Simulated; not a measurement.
**AlSiH (triplet): inputs that go wrong at a displaced geometry (v2)**

2 inputs are run for AlSiH (triplet) as typed; the log has to tell whether the result can be used and what must change.

Computed with an electronic-structure code, Gaussian basis. Level: the settings change from run to run.

25 further runs of the same task are left out: 4 for a known fault of the program, 6 that didn't finish, 15 set aside as unsound or not needed. Runs told in other sessions of the task aren't counted.

## Step 1: What is computed

The geometry is a PBE0/def2-TZVP stationary point (not a proven minimum) with its atoms shifted at random (size 0.100 Å).

3 atoms, charge 0, spin multiplicity 3.

Atoms are counted from 1 here; the program's logs count them from 0.

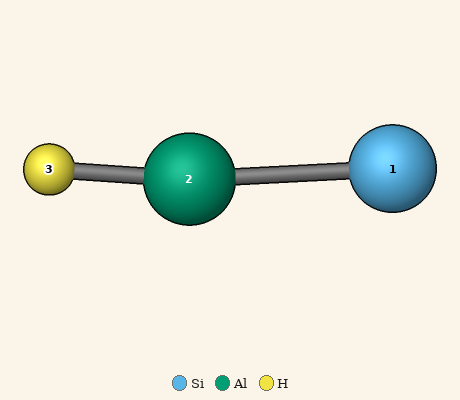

The structure; silicon blue, aluminium teal, hydrogen yellow; atoms are numbered from 1 in the order of the file.

## Step 2: Attempt 1

in.yaml

```yaml
crystal:
  periodic: [false, false, false]
  atoms:
    - {symbol: Si, position_ang: [0.084376, 0.005225, 2.083598]}
    - {symbol: Al, position_ang: [-0.080498, 0.013599, -0.238276]}
    - {symbol: H, position_ang: [-0.003878, -0.018825, -1.845322]}
basis:
  gaussian: {orbitals: cc-pVDZ}
magnetization: {spin_polarized: false, initial_magnetization: 2}
correlation: {method: ccsd_t, frozen_orbitals: {Si: 0}}
```

The run is started by

```bash
> dft run in.yaml --threads 1 --pin off --events-out ev --progress --plain --max-ram 2393MiB
```

The log of the run:

```text
Functional definition: HF
  name "HF"
  cite "Fock, Z. Phys. 61, 126 (1930) doi:10.1007/BF01340294"
  parent pbe
  exchange = exact_x
  correlation = 0
Error: "frozen_orbitals" has no count for Al
```

Wall time 0.03 s (1 thread of Arm Neoverse V1, shared host).

What is wrong: The run was refused. The frozen-orbital counts are incomplete or too large. Fix: leave frozen_orbitals out, or give each element a count that its core has.

## Step 3: Attempt 2

in.yaml

```yaml
crystal:
  periodic: [false, false, false]
  atoms:
    - {symbol: Si, position_ang: [0.044652, 0.002765, 1.102640]}
    - {symbol: Al, position_ang: [-0.042600, 0.007197, -0.126096]}
    - {symbol: H, position_ang: [-0.002052, -0.009962, -0.976544]}
basis:
  gaussian: {orbitals: cc-pVDZ}
magnetization: {spin_polarized: false, initial_magnetization: 2}
correlation: {method: ccsdt_q_b, electrons: valence, diis_vectors: 12}
accuracy: high
```

Launched as before.

The log of the run:

```text
Functional definition: HF
  name "HF"
  cite "Fock, Z. Phys. 61, 126 (1930) doi:10.1007/BF01340294"
  parent pbe
  exchange = exact_x
  correlation = 0
788 factors; integrals over basis functions are off by at most 3.2e-9 eV
mean field evaluation 1: about -14417.8837 eV, gradient 8.5e0 eV
mean field evaluation 2: about -14417.9132 eV, gradient 8.6e0 eV
mean field evaluation 4: about -14418.6555 eV, gradient 9.2e-1 eV
mean field evaluation 8: about -14418.6699 eV, gradient 3.1e-3 eV
mean field evaluation 16: about -14418.6305 eV, gradient 2.9e-1 eV
mean field evaluation 32: about -14418.6683 eV, gradient 1.9e-7 eV
mean field evaluation 64: about -14418.6683 eV, gradient 2.6e-8 eV
mean field evaluation 96: about -14418.6683 eV, gradient 2.6e-7 eV
mean field evaluation 128: about -14415.3173 eV, gradient 1.6e-2 eV
mean field evaluation 160: about -14415.3173 eV, gradient 2.3e-4 eV
mean field -14418.66993424 eV, -529.8763467578 hartree, gradient 3.6e-8 eV, S^2 2.000000; 8 other end points of the search recorded, 0 dependent functions left out
mean field evaluation 192: about -14418.7915 eV, gradient 1.1e-3 eV
mean field evaluation 224: about -14418.7908 eV, gradient 5.0e-1 eV
determinant -14418.66993424 eV, -529.8763467578 hartree, with singles and doubles -14422.52823232 eV, -530.0181365969 hartree
determinant -14418.66829768 eV, -529.8762866154 hartree, with singles and doubles -14422.52821793 eV, -530.0181360683 hartree
determinant -14415.31732726 eV, -529.7531407237 hartree, with singles and doubles -14419.40628409 eV, -529.9034071156 hartree
determinant -14418.66993424 eV, -529.8763467578 hartree, with singles and doubles -14422.52831508 eV, -530.0181396384 hartree
determinant -14418.66829768 eV, -529.8762866154 hartree, with singles and doubles -14422.52830401 eV, -530.0181392314 hartree
mean field evaluation 256: about -14418.6699 eV, gradient 6.7e-2 eV
10 core orbitals not correlated: weight in the atoms' cores, before any rotation towards them, 0.999 or more for the frozen orbitals, at most 0.000 for the correlated occupied ones
reference -14418.66993424 eV, -529.8763467578 hartree; 5, 3 occupied and 26, 28 virtual orbitals, 788 factors
second order -2.99302464 eV of doubles, -0.07516138 eV of singles
cycle   1  -3.63588431 eV  change   -5.7e-1 eV  update   7.0e-2
cycle   2  -3.95729968 eV  change   -3.2e-1 eV  update   3.1e-2
cycle   3  -3.98699442 eV  change   -3.0e-2 eV  update   1.2e-2
cycle   4  -3.99303763 eV  change   -6.0e-3 eV  update   5.6e-3
cycle   5  -3.99348894 eV  change   -4.5e-4 eV  update   2.0e-3
cycle   6  -3.99263994 eV  change    8.5e-4 eV  update   8.4e-4
cycle   7  -3.99300471 eV  change   -3.6e-4 eV  update   3.6e-4
cycle   8  -3.99331907 eV  change   -3.1e-4 eV  update   1.9e-4
cycle   9  -3.99322306 eV  change    9.6e-5 eV  update   9.5e-5
cycle  10  -3.99316746 eV  change    5.6e-5 eV  update   4.4e-5
cycle  11  -3.99319958 eV  change   -3.2e-5 eV  update   2.0e-5
cycle  12  -3.99321008 eV  change   -1.0e-5 eV  update   8.6e-6
cycle  13  -3.99320371 eV  change    6.4e-6 eV  update   4.2e-6
cycle  14  -3.99320398 eV  change   -2.7e-7 eV  update   2.4e-6
cycle  15  -3.99320394 eV  change    4.8e-8 eV  update   1.4e-6
cycle  16  -3.99320441 eV  change   -4.8e-7 eV  update   6.5e-7
cycle  17  -3.99320412 eV  change    2.9e-7 eV  update   2.9e-7
cycle  18  -3.99320388 eV  change    2.4e-7 eV  update   1.2e-7
cycle  19  -3.99320390 eV  change   -2.3e-8 eV  update   5.8e-8
cycle  20  -3.99320392 eV  change   -1.9e-8 eV  update   3.2e-8
cycle  21  -3.99320393 eV  change   -7.0e-9 eV  update   2.1e-8
cycle  22  -3.99320394 eV  change   -8.7e-9 eV  update   2.2e-8
cycle  23  -3.99320395 eV  change   -1.1e-8 eV  update   8.8e-9
cycle  24  -3.99320395 eV  change  -1.6e-10 eV  update   3.7e-9
cycle  25  -3.99320395 eV  change    2.8e-9 eV  update   1.6e-9
cycle  26  -3.99320395 eV  change    1.1e-9 eV  update  6.0e-10
cycle  27  -3.99320395 eV  change  -5.8e-12 eV  update  2.4e-10
perturbative correction -0.00503986 eV, -0.0001852113 hartree
Total energy: -14422.66817804 eV, -530.0232795075 hartree
```

It took 16 s on 1 thread of Arm Neoverse V1, shared host.

Diagnosis: The run converged, which proves nothing about the input. The coordinates are scaled by the bohr-ångström factor. The shortest distance is 0.85 Å, against 1.61 Å in the geometry of step 1. Its energy belongs to another geometry. To mend it, restore the coordinates in ångström.

## Step 4: How the runs ended

| attempt | level | ended | cause | time |
| --- | --- | --- | --- | --- |
| 1 | CCSD(T) on ROHF/cc-pVDZ | refused | the frozen-orbital counts are incomplete or too large | 0.03 s |
| 2 | CCSDT(Q)/B on ROHF/cc-pVDZ | converged | the coordinates are scaled by the bohr-ångström factor | 16 s |

1 refused, 1 converged. The input that converges on a wrong geometry or spin is the dangerous one: no error points at it, so geometry and ⟨S²⟩ have to be checked.
